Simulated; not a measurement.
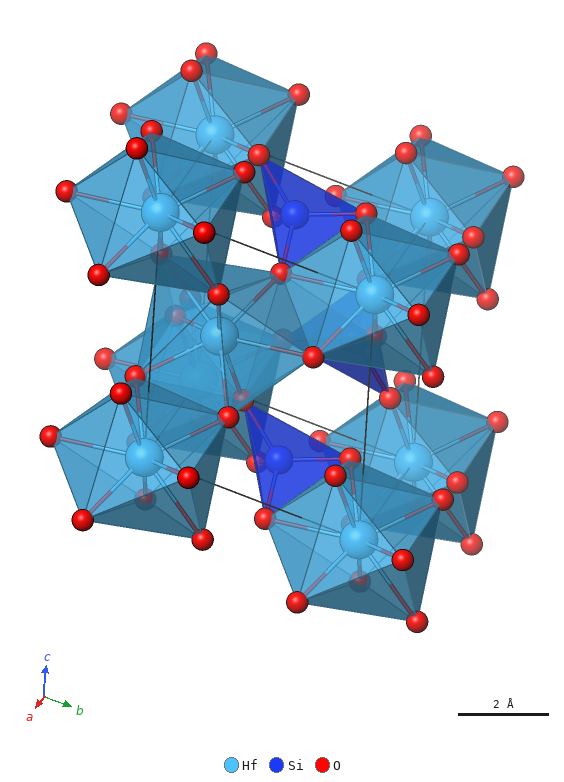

**Figure 1.** The structure as given in the input (polyhedral view of the cell of the calculation, seen slightly off an axis; polyhedra are completed across the faces of the cell).

Run report: HfSiO$_{4}$, field-gradient calculation (part 1 of 2)

The run: field-gradient calculation of HfSiO$_{4}$ (I4₁/amd, 12 atoms in the cell). Method and program: DFT, PBE, plane waves, PAW, no spin polarisation.

The structure derives from an entry of the Crystallography Open Database. Figures and captions count atoms from 1; the log counts them from 0 in places.

What the program printed
```
Hf: output.efg is read without spin–orbit coupling, which moves field gradients at and beside such atoms by some per cent and up to a factor of two; PAW files take it under magnetization.noncollinear and magnetization.spin_orbit
Engine: dft, x86_64-unknown-linux-gnu
Pseudopotentials: kind: paw
Pseudopotential: Hf, paw, valence charge 26, recommended cutoff 420 eV (normal), Hf.paw
Pseudopotential: Si, paw, valence charge 4, recommended cutoff 420 eV (normal), Si.paw
Pseudopotential: O, paw, valence charge 6, recommended cutoff 420 eV (normal), O.paw
Functional definition: PBE
  parameter kappa = 0.804
  parameter beta = 0.06672455060314922
  exchange = pbe_x(kappa = kappa, mu = beta*pi^2/3)
  correlation = pbe_c(beta = beta)
Crystal: 12 atoms, lattice volume = 128.798 Å³
Basis set: ecut = 420 eV, 2513 PW (Γ), exchange–correlation on 96×96×96 points (8 copies of the dense FFT grid, shifted against one another)
Bands: 66, of which v1, the nominal top of the filled ones, is band 54 counted from 1 (53 counted from 0)
Symmetry: 16 space group operations
Space group: I41/amd (ITA 141), of the structure as read, at distance tolerance 5.1e-5 Å
k-points: 40 of 343
Non-local potential: Hf, projectors of the file, l = 0: 3, l = 1: 2, l = 2: 2, l = 3: 3
Non-local potential: Si, projectors of the file, l = 0: 2, l = 1: 2, l = 2: 2
Non-local potential: O, projectors of the file, l = 0: 2, l = 1: 2, l = 2: 1
PAW form: soft (Blöchl's): semilocal exchange-correlation on the pseudo side does not see the compensation charge
PAW one-centre angular grid: Hf, 590 points (default); XC on 64 Gauss nodes
PAW one-centre angular grid: Si, 110 points (default); XC on 64 Gauss nodes
PAW one-centre angular grid: O, 110 points (default); XC on 64 Gauss nodes
Initial density: superposition of atomic densities (chi_scale 0, normalization cell)
Initial wavefunctions: pseudopotential atomic-orbital guess
Functional: x = pbe(κ = 0.804, μ = 0.2195149727645171), c = pbe(β = 0.06672455060314922)
SCF iter   1: F=—  HF=-37285.244651 eV  |F-HF|=—  |Δ(HF+E_count)|=         —  Δρ=1.91e-1  dr2=4.55e1  ethr=3.10e-3  ⟨swp⟩=6.0  Hψ=9328  notcnv=0  defer=14
preconditioner: auto → Resta (q_TF=auto, 2.649 Å⁻¹)  ε∞=4.3  [insulator: Δε(μ)=8.002 eV  Ē_g=18.327 eV  σ=0.020 eV  W_gap=1.00  n_scr=42 (ndim 8)  ℏωp=33.4 eV  f_vac=0.000  D(μ)=0.00/eV (n_scr^D=0)  ε∞_Penn≈4.3]
SCF iter   2: F=—  HF=-37271.962612 eV  |F-HF|=—  |Δ(HF+E_count)|=    1.33e1  Δρ=5.56e-2  dr2=1.99e0  ethr=3.10e-3  ⟨swp⟩=3.4  Hψ=6100  notcnv=0  defer=169
SCF iter   3: F=—  HF=-37271.651900 eV  |F-HF|=—  |Δ(HF+E_count)|=   3.11e-1  Δρ=3.01e-2  dr2=6.22e-1  ethr=1.84e-3  ⟨swp⟩=2.0  Hψ=4746  notcnv=0  defer=169
SCF iter   4: F=—  HF=-37271.687338 eV  |F-HF|=—  |Δ(HF+E_count)|=   3.54e-2  Δρ=7.34e-3  dr2=5.83e-2  ethr=5.76e-4  ⟨swp⟩=3.0  Hψ=5792  notcnv=0  defer=172
SCF iter   5: F=—  HF=-37271.651156 eV  |F-HF|=—  |Δ(HF+E_count)|=   3.62e-2  Δρ=2.28e-3  dr2=8.44e-3  ethr=5.40e-5  ⟨swp⟩=3.0  Hψ=5113  notcnv=0  defer=172
SCF iter   6: F=—  HF=-37271.654892 eV  |F-HF|=—  |Δ(HF+E_count)|=   3.74e-3  Δρ=5.00e-4  dr2=3.93e-4  ethr=7.81e-6  ⟨swp⟩=2.0  Hψ=4610  notcnv=0  defer=172
SCF iter   7: F=—  HF=-37271.655223 eV  |F-HF|=—  |Δ(HF+E_count)|=   3.31e-4  Δρ=1.85e-4  dr2=5.47e-5  ethr=3.64e-7  ⟨swp⟩=2.0  Hψ=4624  notcnv=0  defer=172
SCF iter   8: F=—  HF=-37271.655239 eV  |F-HF|=—  |Δ(HF+E_count)|=   1.61e-5  Δρ=2.98e-5  dr2=1.55e-6  ethr=5.07e-8  ⟨swp⟩=2.0  Hψ=4474  notcnv=0  defer=172
SCF iter   9: F=-37271.655240 eV  HF=-37271.655240 eV  |F-HF|=1.62e-8  |Δ(HF+E_count)|=   6.92e-7  Δρ=5.73e-6  dr2=3.90e-8  ethr=9.26e-11  ⟨swp⟩=15.1  Hψ=21357  notcnv=0
SCF 1 converged in 9 iterations: F = -37271.655240 eV  dr2 = 3.90e-8
  greatest PAW one-centre occupation: 0.999 electrons in one spin orbital (limit 2), on the Hf atom at site 1 (counted from 0), in its partial waves of l = 0
SCF converged after 9 iterations
Free energy (F): -37271.655240 eV
Harris-Foulkes:  -37271.655240 eV  (|F-HF|=1.62e-8)
Internal energy: -37271.655240 eV  (E = F + TS)
E sigma→0 (E₀):  -37271.655240 eV
Fermi energy:    12.789536 eV
--- Per-component energies (eV) ---
  E_band       = -205.017800
  E_kinetic    = 2351.629592
  E_local      = -15936.159420  (includes V_loc(G=0)·N_el)
  E_nonlocal   = -2052.153422
  E_hartree    = 7130.600724
  E_xc         = -1305.817010
  E_vxc        = -1386.179456  (∫ρ·V_xc dr)
  E_paw        = -16148.348409  (= ΣΔE_a)
  E_vpaw       = 2556.640443  (= ΣTr[D̂ρ^β])
  E_aug_tail   = 0.004355  (compensation charges beyond the density's cutoff)
  E_ewald      = -11311.411650
  E_smearing   = -0.000000  (= −TS)
  E_closure    = -0.000000  (closes the sum)
  Σ components = -37271.655240   (vs F -37271.655240, Δ=0.00e0)
--- Forces (eV/Å), atoms counted from 1 ---
  atom   1  Hf     0.00000000     0.00000000    -0.00000000
  atom   2  Hf    -0.00000000    -0.00000000     0.00000000
  atom   3  Si     0.00000000     0.00000000     0.00000000
  atom   4  Si    -0.00000000    -0.00000000    -0.00000000
  atom   5  O     -0.00000000    -0.27290151    -0.19501757
  atom   6  O      0.27290151    -0.00000000    -0.19501757
  atom   7  O     -0.00000000     0.27290151    -0.19501757
  atom   8  O     -0.27290151     0.00000000    -0.19501757
  atom   9  O      0.00000000     0.27290151     0.19501757
  atom  10  O      0.27290151    -0.00000000     0.19501757
  atom  11  O      0.00000000    -0.27290151     0.19501757
  atom  12  O     -0.27290151    -0.00000000     0.19501757
  max |Σ_I F_I| component: 1.11e-16 eV/Å
--- Stress (GPa, compression-positive) ---
        7.233980       0.000000       0.000000
        0.000000       7.233980      -0.000000
        0.000000      -0.000000       8.023921
  P = ⅓ Tr σ = 7.4973 GPa (74.973 kbar)
--- PAW observables at the nuclei: V_zz in 10²¹ V/m², potentials from the cell's mean, atoms counted from 1 ---
  atom   1  Hf V_zz =   +13.072585   η = 0.0000   by run symmetry: allowed   C_q = +1063.6553 MHz
            electrostatic potential = -14175.673135 V   contact ρ = 7528557.217615 e/Å³
  atom   2  Hf V_zz =   +13.072585   η = 0.0000   by run symmetry: allowed   C_q = +1063.6553 MHz
            electrostatic potential = -14175.673135 V   contact ρ = 7528557.217615 e/Å³
  atom   3  Si V_zz =    -2.112639   η = 0.0000   by run symmetry: allowed
            electrostatic potential = -1362.678684 V   contact ρ = 12802.814971 e/Å³
  atom   4  Si V_zz =    -2.112639   η = 0.0000   by run symmetry: allowed
            electrostatic potential = -1362.678684 V   contact ρ = 12802.814971 e/Å³
  atom   5  O  V_zz =    +4.686992   η = 0.8707   by run symmetry: allowed   C_q = -2.8990 MHz
            electrostatic potential = -626.553044 V   contact ρ = 2155.112178 e/Å³
  atom   6  O  V_zz =    +4.686992   η = 0.8707   by run symmetry: allowed   C_q = -2.8990 MHz
            electrostatic potential = -626.553044 V   contact ρ = 2155.112178 e/Å³
  atom   7  O  V_zz =    +4.686992   η = 0.8707   by run symmetry: allowed   C_q = -2.8990 MHz
            electrostatic potential = -626.553044 V   contact ρ = 2155.112178 e/Å³
  atom   8  O  V_zz =    +4.686992   η = 0.8707   by run symmetry: allowed   C_q = -2.8990 MHz
            electrostatic potential = -626.553044 V   contact ρ = 2155.112178 e/Å³
  atom   9  O  V_zz =    +4.686992   η = 0.8707   by run symmetry: allowed   C_q = -2.8990 MHz
            electrostatic potential = -626.553044 V   contact ρ = 2155.112178 e/Å³
  atom  10  O  V_zz =    +4.686992   η = 0.8707   by run symmetry: allowed   C_q = -2.8990 MHz
            electrostatic potential = -626.553044 V   contact ρ = 2155.112178 e/Å³
  atom  11  O  V_zz =    +4.686992   η = 0.8707   by run symmetry: allowed   C_q = -2.8990 MHz
            electrostatic potential = -626.553044 V   contact ρ = 2155.112178 e/Å³
  atom  12  O  V_zz =    +4.686992   η = 0.8707   by run symmetry: allowed   C_q = -2.8990 MHz
            electrostatic potential = -626.553044 V   contact ρ = 2155.112178 e/Å³
--- Band table (eV; the first three rows and the last of 40) ---
  k-point 0: bands = ["-50.2563", "-50.2477", "-19.0875", "-19.0875", "-19.0080", "-18.9952", "-18.9041", "-18.9041", "-9.1238", "-8.0842", "-7.2581", "-7.1390", "-6.6724", "-6.6724", "-6.6036", "-6.6036", "-0.1460", "-0.1419", "-0.1367", "-0.1367", "-0.1221", "-0.1221", "-0.1173", "-0.1158", "-0.1155", "-0.1146", "-0.1060", "-0.1060", "-0.1045", "-0.1045", "2.3930", "4.0098", "4.2807", "4.7505", "4.7505", "5.5377", "5.7747", "5.9792", "6.8028", "6.9902", "6.9902", "7.1748", "7.6385", "7.6385", "8.5089", "8.5089", "9.2777", "9.2777", "9.2946", "9.4012", "9.5203", "9.5203", "9.5375", "10.0833", "15.9281", "16.1983", "16.3382", "16.3813", "16.3813", "17.2513", "17.4534", "17.4946", "17.4946", "18.3146", "19.4351", "19.9669"]
  k-point 1: bands = ["-50.2559", "-50.2481", "-19.0921", "-19.0792", "-19.0086", "-18.9936", "-18.9140", "-18.9004", "-9.0511", "-8.0946", "-7.2289", "-7.1224", "-6.7146", "-6.6979", "-6.6743", "-6.6345", "-0.1477", "-0.1407", "-0.1397", "-0.1344", "-0.1261", "-0.1209", "-0.1200", "-0.1169", "-0.1161", "-0.1155", "-0.1142", "-0.1063", "-0.1033", "-0.1009", "2.5652", "4.1424", "4.4091", "4.7152", "4.7528", "5.7037", "5.8964", "6.1188", "6.3935", "6.6549", "7.2239", "7.3745", "7.4942", "7.5325", "8.5012", "8.5661", "9.1878", "9.1971", "9.2682", "9.3176", "9.3380", "9.4043", "9.5582", "9.9969", "15.8491", "16.0180", "16.3005", "16.3619", "16.6892", "17.3503", "17.3776", "17.4559", "17.6984", "18.6511", "19.6161", "19.9620"]
  k-point 2: bands = ["-50.2547", "-50.2493", "-19.0954", "-19.0555", "-19.0374", "-18.9631", "-18.9413", "-18.8988", "-8.8498", "-8.1505", "-7.1484", "-7.0758", "-6.8288", "-6.8168", "-6.7645", "-6.7186", "-0.1491", "-0.1462", "-0.1379", "-0.1333", "-0.1309", "-0.1307", "-0.1257", "-0.1201", "-0.1173", "-0.1170", "-0.1163", "-0.1041", "-0.1013", "-0.1002", "3.0324", "4.4567", "4.6352", "4.7674", "4.8374", "5.9152", "5.9993", "6.0909", "6.2136", "6.4090", "7.0767", "7.2131", "7.4429", "7.7398", "8.2606", "8.7231", "8.7301", "8.9360", "9.0326", "9.2072", "9.2405", "9.3565", "9.5072", "9.7795", "15.6994", "15.7241", "16.3183", "16.3832", "17.1079", "17.1983", "17.3928", "17.9430", "17.9710", "19.1737", "19.7782", "20.0082"]
  k-point 39: bands = ["-50.2522", "-50.2518", "-19.1008", "-19.0982", "-19.0087", "-18.9963", "-18.8964", "-18.8927", "-8.5634", "-8.5102", "-7.2817", "-7.2804", "-6.7513", "-6.7113", "-6.6109", "-6.5801", "-0.1479", "-0.1410", "-0.1395", "-0.1338", "-0.1282", "-0.1265", "-0.1247", "-0.1209", "-0.1172", "-0.1165", "-0.1119", "-0.1110", "-0.1030", "-0.0980", "3.1832", "3.3005", "4.8361", "4.8829", "5.2369", "5.4350", "6.2696", "6.4005", "6.8964", "7.0366", "7.0400", "7.0515", "8.0973", "8.2614", "8.2919", "8.3027", "8.4998", "8.6129", "8.7396", "8.9118", "8.9727", "9.0507", "9.1445", "9.2371", "16.2884", "16.3192", "16.7776", "16.8238", "16.8843", "16.8862", "17.5020", "17.5597", "18.5337", "18.6050", "19.7188", "19.8676"]
--- Löwdin populations: 12 sites ---
  site symbol       q [e]
     0     Hf     24.4793
     1     Hf     24.4793
     2     Si      2.3293
     3     Si      2.3293
     4      O      6.7199
     5      O      6.7199
     6      O      6.7199
     7      O      6.7199
     8      O      6.7199
     9      O      6.7199
    10      O      6.7199
    11      O      6.7199
  spilling = 0.005772 (of n_electrons = 108.000000)
```

File populations.tsv
```
# site	symbol	l	j	q
# orbitals = lowdin
# n_electrons = 108.000000
# spilling = 0.005772
0	Hf	0_5S	-	1.967676
0	Hf	0_6S	-	0.414982
0	Hf	1_5P	-	5.985561
0	Hf	2_5D	-	2.113945
0	Hf	3_4F	-	13.997182
1	Hf	0_5S	-	1.967676
1	Hf	0_6S	-	0.414982
1	Hf	1_5P	-	5.985561
1	Hf	2_5D	-	2.113945
1	Hf	3_4F	-	13.997182
2	Si	0_3S	-	0.717584
2	Si	1_3P	-	1.611722
3	Si	0_3S	-	0.717584
3	Si	1_3P	-	1.611722
4	O	0_2S	-	1.644160
4	O	1_2P	-	5.075762
5	O	0_2S	-	1.644160
5	O	1_2P	-	5.075762
6	O	0_2S	-	1.644160
6	O	1_2P	-	5.075762
7	O	0_2S	-	1.644160
7	O	1_2P	-	5.075762
8	O	0_2S	-	1.644160
8	O	1_2P	-	5.075762
9	O	0_2S	-	1.644160
9	O	1_2P	-	5.075762
10	O	0_2S	-	1.644160
10	O	1_2P	-	5.075762
11	O	0_2S	-	1.644160
11	O	1_2P	-	5.075762
```

The run behind this (12 atoms in its input) took 8.4 s on 4 threads of Intel Xeon Platinum 8488C (Sapphire Rapids), with a peak memory of 0.82 GiB. Launch command: `dft run input.yaml --threads 4 --pin off --max-ram 8192MiB --backend cpu --events-out ev --progress --plain --runs-dir out`. The host was shared, so the time is rough. The program was a development build.
